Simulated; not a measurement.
# Ca(111) seen layer by layer

A slab of Ca (space group Fm3̄m) with (111) faces, 6 atomic planes thick (a = 3.952 Å in the plane). The left map weighs each state by its share in the outer layers of one face and the vacuum above them, the right one by its share in a slice in the middle. Computed with LDA (a plane-wave cutoff of 420 eV and 12 × 12 × 1 k-points). Zero is the Fermi level.

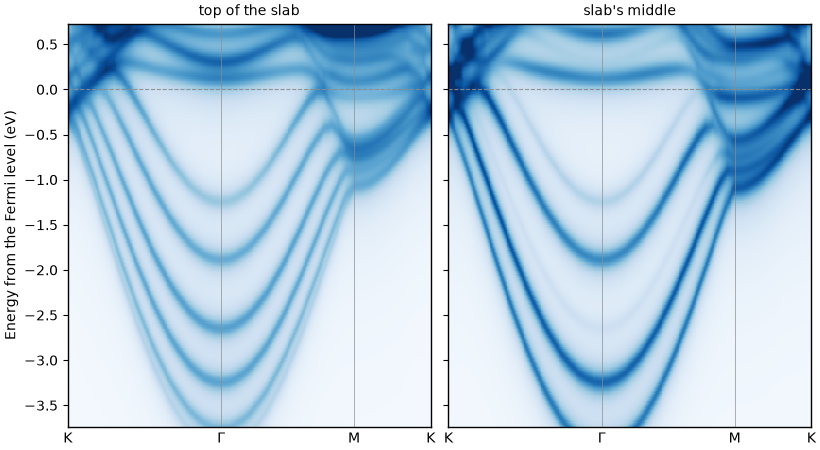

Some levels have almost nothing in the middle of the slab. At the labelled points these stand out:

| point | energy (eV) | weight in the two outer regions (%) | weight in the middle region (%) |
| --- | --- | --- | --- |
| M | 0.66 | 92 | 0 |
| Γ | 0.30 | 71 | 1 |

That is how surface states and resonances show up in a slab. For comparison, half of all levels shown have more than 33 % of their weight in the outer regions and more than 6 % in the middle one. In a film of 6 planes other surface states can reach the middle too and so miss this list.

Bulk bands come out as bundles of lines, one for each standing wave across the film, where a thick crystal would show a filled area. For this picture levels are drawn 180 meV wide (full width at half height), and joined by number between the computed points, so a crossing can look like a narrow gap; dark means much weight. Each panel has its own colour scale. Spin–orbit coupling is left out.

Cost of the run (SCF, states at listed k-points, fields at the nuclei and DOS, LDA, Ca, 6 atoms, k-mesh 12×12×1, cutoff 420 eV): 7.2 s of wall time on 8 threads of Arm Neoverse V2, shared host.
